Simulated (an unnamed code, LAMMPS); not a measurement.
## Amorphous poly(propylene oxide) (as short chains C35O12H72) at 440 K (238 atoms): a reference run and its variants

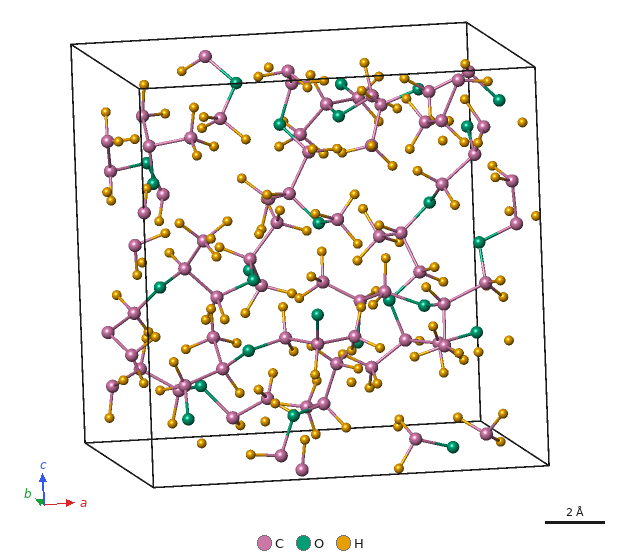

The cell (carbon pink, oxygen teal, hydrogen orange). Bonds to atoms that aren't drawn are left out. Some periodic images of atoms are drawn too.

Density of this cell: 0.888 g/cm³. The cell holds 238 atoms: 70 C, 24 O and 144 H. Its edges and angles: a = 13.683 Å, b = 13.683 Å, c = 13.683 Å, α = 90.0°, β = 90.0°, γ = 90.0°. 2 poly(propylene oxide) chains of 11 units with methyl end groups placed at random, at 0.888 g/cm³; overlaps pushed apart, then 20 ps at 800 K with MMFF94 bonds, angles, torsions, charges and radii (Halgren, J. Comput. Chem. 17, 490 (1996)) in harmonic and 12-6 forms. Snapshot after 30 ps at 440 K and fixed volume.

Geometry: as in the input.

Reference run: Kohn-Sham DFT, PBE+D4, PAW (set soft_2), plane waves (unnamed code), cutoff 420 eV, Γ point, fixed occupations.

| Quantity | Value |
| --- | --- |
| r.m.s. force component | 1.047 eV/Å |
| pressure | 1.088 GPa |
| gap (highest filled to lowest empty level) | 4.34 eV |
| SCF cycles | 10 |
| time | 78 s on 4 threads of Arm Neoverse V1, shared host |

**Question.** The same geometry is run again with each of these changes. How far do the results move, and how long does each run take?
- support functions medium
- functional r2SCAN+D4 (500 eV)
- support functions low
- k-mesh 2×2×2
- cutoff 250 eV
- cutoff 200 eV

Differences are against the plane-wave reference (Kohn-Sham DFT, PBE+D4, PAW (set soft_2), plane waves), whose r.m.s. force component is 1.05 eV/Å. Energies are set beside the reference only for runs with its functional, potentials and electron count. The program adds a Pulay correction for the finite basis to its stress, so pressure follows the cutoff otherwise than in a code without one. Times are for 4 threads of Arm Neoverse V1, shared host. The reference's time includes ELF and grids, which some other runs skip.

| run | Δ force, r.m.s. (meV/Å) | share of r.m.s. force (%) | Δ energy (meV/atom) | Δ pressure (GPa) | Δ gap (eV) | cycles | time | host memory (GiB) |
| --- | --- | --- | --- | --- | --- | --- | --- | --- |
| reference | - | - | - | - | - | 10 | 78 s | 3.6 |
| support functions medium | 5.73 | 0.547 | -3.89 | -0.0285 | 1.0e-4 | 13 | 5.8 min | 6.7 |
| functional r2SCAN+D4 (500 eV) | 127 | 12.1 | - | -1.52 | 0.636 | 11 | 2.8 min | 7.0 |
| support functions low | 5.84 | 0.557 | -3.89 | -0.0273 | -4.0e-4 | 11 | 4.8 min | 6.5 |
| k-mesh 2×2×2 | 0.282 | 0.027 | -0.0256 | -1.0e-4 | -0.0026 | 10 | 15 min | 6.9 |
| cutoff 250 eV | 301 | 28.8 | 385 | 2.76 | -0.041 | 11 | 45 s | 1.9 |
| cutoff 200 eV | 660 | 63.1 | 1295 | 4.13 | -0.0866 | 11 | 36 s | 1.4 |

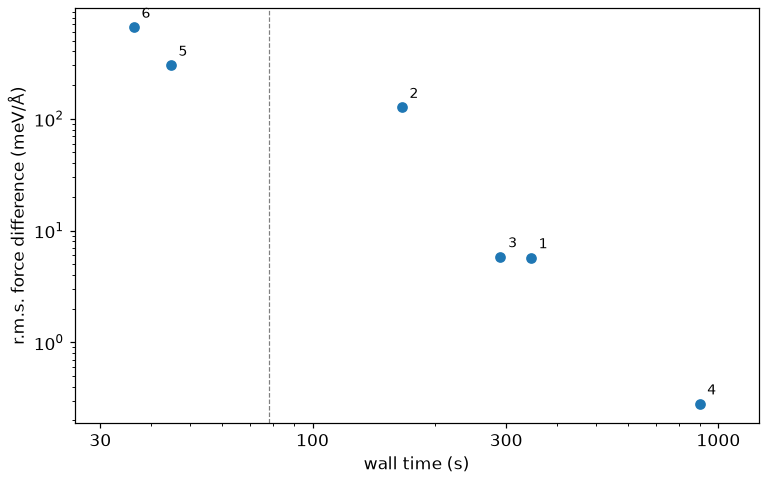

Force difference from the reference against wall time; the dashed line marks the reference's time. Points: 1 support functions medium; 2 functional r2SCAN+D4 (500 eV); 3 support functions low; 4 k-mesh 2×2×2; 5 cutoff 250 eV; 6 cutoff 200 eV.

The change to functional r2SCAN+D4 (500 eV) moves the forces by 127 meV/Å r.m.s. (12 %). Among numerical settings the force difference runs from 0.28 meV/Å (k-mesh 2×2×2) to 660 meV/Å (cutoff 200 eV). At 238 atoms the fastest of the runs at a preset level, support functions low, takes roughly 3.7 times the time of plane waves (whose run also made extra analyses, so the like-for-like ratio is larger), in 11 SCF cycles against 10. Differences between support functions and plane waves include what basis error the plane-wave run still has. 

[Hosts, paths, dates, database ids (printed as entryN), source tags and the programs' standing remarks are cut or masked in the printed files.]

[The MMFF94 radii named for the starting cell were scaled by 0.96; in molecules described by MMFF94, hydrogen bound to N, O or S took a small fixed 12-6 site in their place.]
